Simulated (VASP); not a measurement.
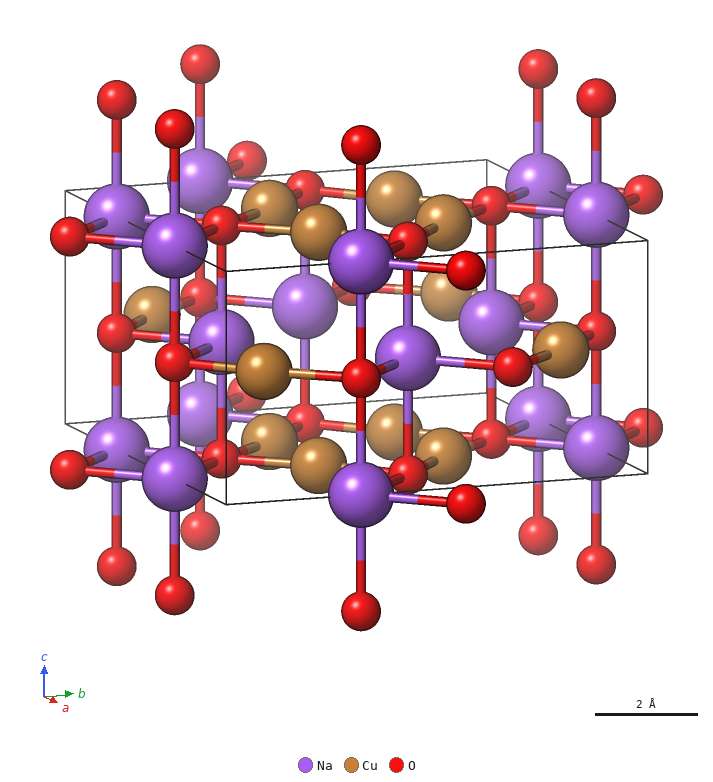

Figure 1. The starting structure (ball-and-stick view of the cell of the calculation, seen slightly off an axis; bonded neighbours outside the cell are drawn too).

# Molecular dynamics of Na7Cu8O8 (part 1 of 6)

System: Na7Cu8O8 (defect cell, 23 atoms in the cell).
Method: Kohn-Sham DFT of a periodic cell, PBE with D3(BJ), VASP PAW PBE potentials, recommended, no spin polarisation (VASP 6.6.1).

The structure derives from an entry of the Crystallography Open Database. It belongs to a series of runs on one base structure; here: dynamics from the start.

**INCAR**
```
SYSTEM = Na7Cu8O8
ALGO = Fast
ANDERSEN_PROB = 0.0
EDIFF = 1E-5
ENCUT = 520
GGA = PE
IBRION = 0
ISIF = 2
ISMEAR = -1
ISYM = 0
IVDW = 12
LASPH = .True.
LCHARG = .False.
LREAL = Auto
LWAVE = .False.
MDALGO = 1
NBANDS = 110
NELM = 100
NELMIN = 4
NSW = 40
POTIM = 1.0
PREC = Accurate
RANDOM_SEED = 1508 0 0
SIGMA = 0.05
TEBEG = 2400.0
TEEND = 2400.0
```

**KPOINTS**
```
k-points
0
Gamma
  1 1 2
  0 0 0
```

**POSCAR**
```
Na7Cu8O8
1.0
    8.8700000000      0.0000000000      0.0000000000
    0.0000000000      8.8700000000      0.0000000000
    0.0000000000      0.0000000000      4.6700000000
Na Cu O
7 8 8
Direct
    0.6800000000      0.0000000000      0.0000000000
    0.0000000000      0.3200000000      0.0000000000
    0.3200000000      0.0000000000      0.0000000000
    0.1800000000      0.5000000000      0.5000000000
    0.5000000000      0.8200000000      0.5000000000
    0.8200000000      0.5000000000      0.5000000000
    0.5000000000      0.1800000000      0.5000000000
    0.3500000000      0.6470000000      0.0000000000
    0.1470000000      0.1500000000      0.5000000000
    0.1500000000      0.8530000000      0.5000000000
    0.3530000000      0.3500000000      0.0000000000
    0.8500000000      0.1470000000      0.5000000000
    0.6470000000      0.6500000000      0.0000000000
    0.6500000000      0.3530000000      0.0000000000
    0.8530000000      0.8500000000      0.5000000000
    0.1800000000      0.5000000000      0.0000000000
    0.0000000000      0.3200000000      0.5000000000
    0.3200000000      0.0000000000      0.5000000000
    0.5000000000      0.1800000000      0.0000000000
    0.6800000000      0.0000000000      0.5000000000
    0.5000000000      0.8200000000      0.0000000000
    0.8200000000      0.5000000000      0.0000000000
    0.0000000000      0.6800000000      0.5000000000
```

Command:
```bash
cat potpaw_PBE.64/Na_pv/POTCAR potpaw_PBE.64/Cu/POTCAR potpaw_PBE.64/O/POTCAR > POTCAR
mpirun -np 1 vasp_std > vasp.out
```

**OSZICAR**
```
N       E                     dE             d eps       ncg     rms          rms(c)
DAV:   1     0.255767796381E+04    0.25577E+04   -0.82236E+04   440   0.226E+03
DAV:   2     0.544787470221E+03   -0.20129E+04   -0.19401E+04   440   0.636E+02
DAV:   3    -0.123623622004E+02   -0.55715E+03   -0.52322E+03   558   0.307E+02
DAV:   4    -0.123885447399E+03   -0.11152E+03   -0.10696E+03   656   0.134E+02
DAV:   5    -0.129045698333E+03   -0.51603E+01   -0.50759E+01   664   0.390E+01    0.396E+01
RMM:   6    -0.123635595484E+03    0.54101E+01   -0.35132E+02   536   0.104E+02    0.336E+01
RMM:   7    -0.971555229693E+02    0.26480E+02   -0.99650E+01   489   0.656E+01    0.905E+00
RMM:   8    -0.966267071776E+02    0.52882E+00   -0.58799E+00   525   0.117E+01    0.649E+00
RMM:   9    -0.963049657462E+02    0.32174E+00   -0.16539E+00   494   0.650E+00    0.483E+00
RMM:  10    -0.961026128740E+02    0.20235E+00   -0.13055E+00   509   0.568E+00    0.342E+00
RMM:  11    -0.959961462742E+02    0.10647E+00   -0.72715E-01   484   0.483E+00    0.204E+00
RMM:  12    -0.959754887242E+02    0.20658E-01   -0.24780E-01   583   0.215E+00    0.710E-01
RMM:  13    -0.959773707131E+02   -0.18820E-02   -0.48232E-02   586   0.880E-01    0.533E-01
RMM:  14    -0.959777702317E+02   -0.39952E-03   -0.12010E-02   503   0.531E-01    0.377E-01
RMM:  15    -0.959825002072E+02   -0.47300E-02   -0.20927E-02   551   0.529E-01    0.262E-01
RMM:  16    -0.959819861938E+02    0.51401E-03   -0.34955E-03   478   0.351E-01    0.165E-01
RMM:  17    -0.959817827990E+02    0.20339E-03   -0.14559E-03   505   0.166E-01    0.100E-01
RMM:  18    -0.959818050175E+02   -0.22218E-04   -0.11031E-03   530   0.128E-01    0.465E-02
RMM:  19    -0.959818963865E+02   -0.91369E-04   -0.42889E-04   516   0.859E-02    0.546E-02
RMM:  20    -0.959819101974E+02   -0.13811E-04   -0.18703E-04   482   0.554E-02    0.241E-02
RMM:  21    -0.959819239605E+02   -0.13763E-04   -0.76717E-05   389   0.430E-02    0.164E-02
RMM:  22    -0.959819270414E+02   -0.30809E-05   -0.23692E-05   282   0.223E-02
      1 T=  2438. E= -.94057879E+02 F= -.10099138E+03 E0= -.10095120E+03  EK= 0.69335E+01 SP= 0.00E+00 SK= 0.00E+00
       N       E                     dE             d eps       ncg     rms          rms(c)
DAV:   1    -0.961110429750E+02   -0.12912E+00   -0.32307E+01   458   0.195E+01    0.100E+00
RMM:   2    -0.962074812326E+02   -0.96438E-01   -0.10168E+00   530   0.536E+00    0.429E-01
RMM:   3    -0.962209907448E+02   -0.13510E-01   -0.19660E-01   571   0.218E+00    0.513E-01
RMM:   4    -0.962212515677E+02   -0.26082E-03   -0.37988E-02   585   0.101E+00    0.307E-01
RMM:   5    -0.962212205481E+02    0.31020E-04   -0.73418E-03   591   0.406E-01    0.280E-01
RMM:   6    -0.962202680652E+02    0.95248E-03   -0.27447E-03   528   0.270E-01    0.152E-01
RMM:   7    -0.962205352539E+02   -0.26719E-03   -0.18241E-03   506   0.211E-01    0.213E-01
RMM:   8    -0.962202379339E+02    0.29732E-03   -0.62393E-04   430   0.153E-01    0.727E-02
RMM:   9    -0.962202163758E+02    0.21558E-04   -0.23850E-04   442   0.673E-02    0.481E-02
RMM:  10    -0.962201836667E+02    0.32709E-04   -0.83526E-05   398   0.353E-02    0.193E-02
RMM:  11    -0.962201898741E+02   -0.62074E-05   -0.85640E-05   379   0.370E-02
      2 T=  2521. E= -.94059474E+02 F= -.10122937E+03 E0= -.10118882E+03  EK= 0.71699E+01 SP= 0.00E+00 SK= 0.00E+00
       N       E                     dE             d eps       ncg     rms          rms(c)
DAV:   1    -0.964450664637E+02   -0.22488E+00   -0.65101E-01   526   0.530E+00    0.282E-01
RMM:   2    -0.964647966376E+02   -0.19730E-01   -0.20559E-01   607   0.166E+00    0.221E-01
RMM:   3    -0.964646243658E+02    0.17227E-03   -0.15416E-02   609   0.617E-01    0.298E-01
RMM:   4    -0.964641671865E+02    0.45718E-03   -0.29509E-03   635   0.270E-01    0.143E-01
RMM:   5    -0.964641679013E+02   -0.71489E-06   -0.66160E-04   586   0.109E-01    0.130E-01
RMM:   6    -0.964640715284E+02    0.96373E-04   -0.13682E-04   470   0.615E-02    0.999E-02
RMM:   7    -0.964639912839E+02    0.80244E-04   -0.19118E-04   463   0.635E-02    0.565E-02
RMM:   8    -0.964639821869E+02    0.90970E-05   -0.25767E-04   501   0.680E-02    0.251E-02
RMM:   9    -0.964639799073E+02    0.22796E-05   -0.33050E-05   321   0.339E-02
      3 T=  2607. E= -.94060354E+02 F= -.10147284E+03 E0= -.10143215E+03  EK= 0.74125E+01 SP= 0.00E+00 SK= 0.00E+00
       N       E                     dE             d eps       ncg     rms          rms(c)
DAV:   1    -0.966965350794E+02   -0.23255E+00   -0.34376E-02   742   0.430E+00    0.154E-01
RMM:   2    -0.967025203667E+02   -0.59853E-02   -0.59517E-02   539   0.876E-01    0.178E-01
RMM:   3    -0.967028845159E+02   -0.36415E-03   -0.64812E-03   491   0.424E-01    0.183E-01
RMM:   4    -0.967027851630E+02    0.99353E-04   -0.16739E-03   530   0.167E-01    0.499E-02
RMM:   5    -0.967027905952E+02   -0.54322E-05   -0.19824E-04   473   0.702E-02    0.465E-02
RMM:   6    -0.967027785476E+02    0.12048E-04   -0.70661E-05   411   0.477E-02    0.304E-02
RMM:   7    -0.967027730877E+02    0.54599E-05   -0.58564E-05   369   0.350E-02
      4 T=  2690. E= -.94060929E+02 F= -.10171128E+03 E0= -.10167050E+03  EK= 0.76504E+01 SP= 0.00E+00 SK= 0.00E+00
       N       E                     dE             d eps       ncg     rms          rms(c)
DAV:   1    -0.969158431853E+02   -0.21306E+00   -0.35008E-02   834   0.458E+00    0.138E-01
RMM:   2    -0.969225889324E+02   -0.67457E-02   -0.69296E-02   509   0.925E-01    0.105E-01
RMM:   3    -0.969229378141E+02   -0.34888E-03   -0.53458E-03   493   0.385E-01    0.122E-01
RMM:   4    -0.969230329918E+02   -0.95178E-04   -0.20053E-03   510   0.181E-01    0.728E-02
RMM:   5    -0.969230185173E+02    0.14474E-04   -0.23509E-04   463   0.746E-02    0.442E-02
RMM:   6    -0.969230185700E+02   -0.52678E-07   -0.64038E-05   355   0.356E-02
      5 T=  2767. E= -.94061996E+02 F= -.10193116E+03 E0= -.10189039E+03  EK= 0.78692E+01 SP= 0.00E+00 SK= 0.00E+00
       N       E                     dE             d eps       ncg     rms          rms(c)
DAV:   1    -0.971016383684E+02   -0.17862E+00   -0.43240E-02   776   0.481E+00    0.106E-01
RMM:   2    -0.971093092885E+02   -0.76709E-02   -0.77502E-02   508   0.963E-01    0.854E-02
RMM:   3    -0.971097394428E+02   -0.43015E-03   -0.63216E-03   498   0.388E-01    0.107E-01
RMM:   4    -0.971098208291E+02   -0.81386E-04   -0.17479E-03   535   0.162E-01    0.673E-02
RMM:   5    -0.971098203215E+02    0.50758E-06   -0.19580E-04   462   0.569E-02    0.640E-02
RMM:   6    -0.971098110250E+02    0.92965E-05   -0.51668E-05   358   0.270E-02
      6 T=  2832. E= -.94063146E+02 F= -.10211758E+03 E0= -.10207675E+03  EK= 0.80544E+01 SP= 0.00E+00 SK= 0.00E+00
       N       E                     dE             d eps       ncg     rms          rms(c)
DAV:   1    -0.972390097453E+02   -0.12919E+00   -0.43206E-02   784   0.494E+00    0.125E-01
RMM:   2    -0.972471321400E+02   -0.81224E-02   -0.82229E-02   518   0.965E-01    0.959E-02
RMM:   3    -0.972475170114E+02   -0.38487E-03   -0.62958E-03   478   0.410E-01    0.109E-01
RMM:   4    -0.972476641503E+02   -0.14714E-03   -0.23774E-03   516   0.180E-01    0.686E-02
RMM:   5    -0.972476553954E+02    0.87549E-05   -0.21838E-04   473   0.605E-02    0.619E-02
RMM:   6    -0.972476492990E+02    0.60964E-05   -0.60652E-05   373   0.346E-02
      7 T=  2880. E= -.94064590E+02 F= -.10225507E+03 E0= -.10221406E+03  EK= 0.81905E+01 SP= 0.00E+00 SK= 0.00E+00
       N       E                     dE             d eps       ncg     rms          rms(c)
DAV:   1    -0.973122851991E+02   -0.64630E-01   -0.48438E-02   816   0.503E+00    0.137E-01
RMM:   2    -0.973211142826E+02   -0.88291E-02   -0.89924E-02   534   0.988E-01    0.906E-02
RMM:   3    -0.973217278859E+02   -0.61360E-03   -0.76795E-03   516   0.387E-01    0.156E-01
RMM:   4    -0.973217006314E+02    0.27254E-04   -0.17809E-03   515   0.168E-01    0.672E-02
RMM:   5    -0.973216984463E+02    0.21852E-05   -0.19832E-04   486   0.582E-02    0.559E-02
RMM:   6    -0.973216957014E+02    0.27449E-05   -0.66436E-05   400   0.351E-02
      8 T=  2906. E= -.94065722E+02 F= -.10232880E+03 E0= -.10228748E+03  EK= 0.82631E+01 SP= 0.00E+00 SK= 0.00E+00
       N       E                     dE             d eps       ncg     rms          rms(c)
DAV:   1    -0.973098552907E+02    0.11843E-01   -0.54297E-02   784   0.503E+00    0.140E-01
RMM:   2    -0.973191929941E+02   -0.93377E-02   -0.93650E-02   538   0.992E-01    0.149E-01
RMM:   3    -0.973198085587E+02   -0.61556E-03   -0.92752E-03   508   0.434E-01    0.183E-01
RMM:   4    -0.973197518393E+02    0.56719E-04   -0.21337E-03   524   0.186E-01    0.702E-02
RMM:   5    -0.973197465323E+02    0.53069E-05   -0.24430E-04   513   0.641E-02    0.610E-02
RMM:   6    -0.973197468737E+02   -0.34136E-06   -0.70067E-05   386   0.347E-02
      9 T=  2905. E= -.94066684E+02 F= -.10232657E+03 E0= -.10228479E+03  EK= 0.82599E+01 SP= 0.00E+00 SK= 0.00E+00
       N       E                     dE             d eps       ncg     rms          rms(c)
DAV:   1    -0.972240761985E+02    0.95670E-01   -0.59011E-02   776   0.506E+00    0.124E-01
RMM:   2    -0.972340869351E+02   -0.10011E-01   -0.98490E-02   543   0.102E+00    0.231E-01
RMM:   3    -0.972342457716E+02   -0.15884E-03   -0.86144E-03   508   0.412E-01    0.137E-01
RMM:   4    -0.972343129896E+02   -0.67218E-04   -0.21085E-03   543   0.171E-01    0.762E-02
RMM:   5    -0.972343091301E+02    0.38595E-05   -0.22585E-04   492   0.563E-02    0.708E-02
RMM:   6    -0.972343098970E+02   -0.76700E-06   -0.60458E-05   357   0.336E-02
     10 T=  2874. E= -.94067362E+02 F= -.10224092E+03 E0= -.10219845E+03  EK= 0.81736E+01 SP= 0.00E+00 SK= 0.00E+00
       N       E                     dE             d eps       ncg     rms          rms(c)
DAV:   1    -0.970551257271E+02    0.17918E+00   -0.61010E-02   778   0.491E+00    0.164E-01
RMM:   2    -0.970652656829E+02   -0.10140E-01   -0.10183E-01   555   0.100E+00    0.164E-01
RMM:   3    -0.970658622979E+02   -0.59661E-03   -0.94096E-03   516   0.406E-01    0.203E-01
RMM:   4    -0.970656991845E+02    0.16311E-03   -0.18834E-03   515   0.195E-01    0.634E-02
RMM:   5    -0.970657130798E+02   -0.13895E-04   -0.33912E-04   496   0.743E-02    0.544E-02
RMM:   6    -0.970657198284E+02   -0.67486E-05   -0.72583E-05   383   0.327E-02
     11 T=  2815. E= -.94067360E+02 F= -.10207219E+03 E0= -.10202871E+03  EK= 0.80048E+01 SP= 0.00E+00 SK= 0.00E+00
       N       E                     dE             d eps       ncg     rms          rms(c)
DAV:   1    -0.968121045980E+02    0.25361E+00   -0.63353E-02   800   0.491E+00    0.173E-01
RMM:   2    -0.968219417272E+02   -0.98371E-02   -0.98063E-02   552   0.977E-01    0.216E-01
RMM:   3    -0.968223428241E+02   -0.40110E-03   -0.96609E-03   509   0.431E-01    0.204E-01
RMM:   4    -0.968222518428E+02    0.90981E-04   -0.24933E-03   516   0.190E-01    0.647E-02
RMM:   5    -0.968222502278E+02    0.16150E-05   -0.34441E-04   492   0.759E-02    0.538E-02
RMM:   6    -0.968222516336E+02   -0.14057E-05   -0.78621E-05   382   0.364E-02
     12 T=  2730. E= -.94066574E+02 F= -.10182864E+03 E0= -.10178386E+03  EK= 0.77621E+01 SP= 0.00E+00 SK= 0.00E+00
       N       E                     dE             d eps       ncg     rms          rms(c)
DAV:   1    -0.965111313201E+02    0.31112E+00   -0.64137E-02   770   0.477E+00    0.135E-01
RMM:   2    -0.965204600659E+02   -0.93287E-02   -0.92759E-02   562   0.947E-01    0.193E-01
RMM:   3    -0.965204155800E+02    0.44486E-04   -0.73053E-03   528   0.381E-01    0.143E-01
RMM:   4    -0.965204156136E+02   -0.33629E-07   -0.17067E-03   527   0.169E-01    0.886E-02
RMM:   5    -0.965204057908E+02    0.98228E-05   -0.27672E-04   499   0.634E-02    0.751E-02
RMM:   6    -0.965204027937E+02    0.29972E-05   -0.56645E-05   351   0.277E-02
     13 T=  2624. E= -.94065660E+02 F= -.10152680E+03 E0= -.10148034E+03  EK= 0.74611E+01 SP= 0.00E+00 SK= 0.00E+00
       N       E                     dE             d eps       ncg     rms          rms(c)
DAV:   1    -0.961747265174E+02    0.34568E+00   -0.43383E-02   768   0.458E+00    0.125E-01
RMM:   2    -0.961825132003E+02   -0.77867E-02   -0.75748E-02   553   0.881E-01    0.250E-01
RMM:   3    -0.961823451794E+02    0.16802E-03   -0.63051E-03   520   0.373E-01    0.136E-01
RMM:   4    -0.961823683369E+02   -0.23158E-04   -0.16253E-03   549   0.153E-01    0.645E-02
RMM:   5    -0.961823664035E+02    0.19334E-05   -0.24233E-04   446   0.635E-02    0.574E-02
RMM:   6    -0.961823712302E+02   -0.48267E-05   -0.69719E-05   372   0.342E-02
     14 T=  2505. E= -.94064784E+02 F= -.10118885E+03 E0= -.10114076E+03  EK= 0.71241E+01 SP= 0.00E+00 SK= 0.00E+00
       N       E                     dE             d eps       ncg     rms          rms(c)
DAV:   1    -0.958249015287E+02    0.35746E+00   -0.54454E-02   732   0.440E+00    0.164E-01
RMM:   2    -0.958312352884E+02   -0.63338E-02   -0.64961E-02   545   0.848E-01    0.107E-01
RMM:   3    -0.958317278479E+02   -0.49256E-03   -0.64169E-03   559   0.338E-01    0.191E-01
RMM:   4    -0.958315030858E+02    0.22476E-03   -0.10826E-03   511   0.172E-01    0.571E-02
RMM:   5    -0.958315144706E+02   -0.11385E-04   -0.27818E-04   482   0.761E-02    0.385E-02
RMM:   6    -0.958315165674E+02   -0.20968E-05   -0.75482E-05   365   0.378E-02
     15 T=  2382. E= -.94063874E+02 F= -.10083815E+03 E0= -.10078851E+03  EK= 0.67743E+01 SP= 0.00E+00 SK= 0.00E+00
       N       E                     dE             d eps       ncg     rms          rms(c)
DAV:   1    -0.954837134267E+02    0.34780E+00   -0.34682E-02   784   0.426E+00    0.101E-01
RMM:   2    -0.954885508016E+02   -0.48374E-02   -0.48760E-02   560   0.786E-01    0.140E-01
RMM:   3    -0.954886536846E+02   -0.10288E-03   -0.41090E-03   537   0.313E-01    0.141E-01
RMM:   4    -0.954885902430E+02    0.63442E-04   -0.97837E-04   553   0.129E-01    0.506E-02
RMM:   5    -0.954885858438E+02    0.43992E-05   -0.16485E-04   457   0.530E-02    0.451E-02
RMM:   6    -0.954885769398E+02    0.89040E-05   -0.47344E-05   330   0.335E-02
     16 T=  2262. E= -.94063671E+02 F= -.10049544E+03 E0= -.10044452E+03  EK= 0.64318E+01 SP= 0.00E+00 SK= 0.00E+00
       N       E                     dE             d eps       ncg     rms          rms(c)
DAV:   1    -0.951635471460E+02    0.32504E+00   -0.40240E-02   834   0.417E+00    0.884E-02
RMM:   2    -0.951673431841E+02   -0.37960E-02   -0.38950E-02   544   0.715E-01    0.676E-02
RMM:   3    -0.951674966500E+02   -0.15347E-03   -0.34934E-03   531   0.292E-01    0.656E-02
RMM:   4    -0.951675559729E+02   -0.59323E-04   -0.96297E-04   554   0.121E-01    0.497E-02
RMM:   5    -0.951675474673E+02    0.85056E-05   -0.14380E-04   442   0.513E-02    0.331E-02
RMM:   6    -0.951675432362E+02    0.42311E-05   -0.41304E-05   308   0.295E-02
     17 T=  2149. E= -.94064151E+02 F= -.10017470E+03 E0= -.10012273E+03  EK= 0.61105E+01 SP= 0.00E+00 SK= 0.00E+00
       N       E                     dE             d eps       ncg     rms          rms(c)
DAV:   1    -0.948716870916E+02    0.29586E+00   -0.27548E-02   812   0.417E+00    0.807E-02
RMM:   2    -0.948745631198E+02   -0.28760E-02   -0.29741E-02   534   0.655E-01    0.728E-02
RMM:   3    -0.948747641600E+02   -0.20104E-03   -0.27316E-03   517   0.275E-01    0.118E-01
RMM:   4    -0.948747365047E+02    0.27655E-04   -0.77797E-04   551   0.121E-01    0.402E-02
RMM:   5    -0.948747289227E+02    0.75820E-05   -0.94844E-05   405   0.461E-02
     18 T=  2046. E= -.94064376E+02 F= -.99882249E+02 E0= -.99829443E+02  EK= 0.58179E+01 SP= 0.00E+00 SK= 0.00E+00
```

The PBE+D3(BJ) dynamics run behind this (23 atoms in its input) needed 30 min of wall time on one MPI rank of Intel Xeon 6975P-C (Granite Rapids). The host was shared, so the time is rough.
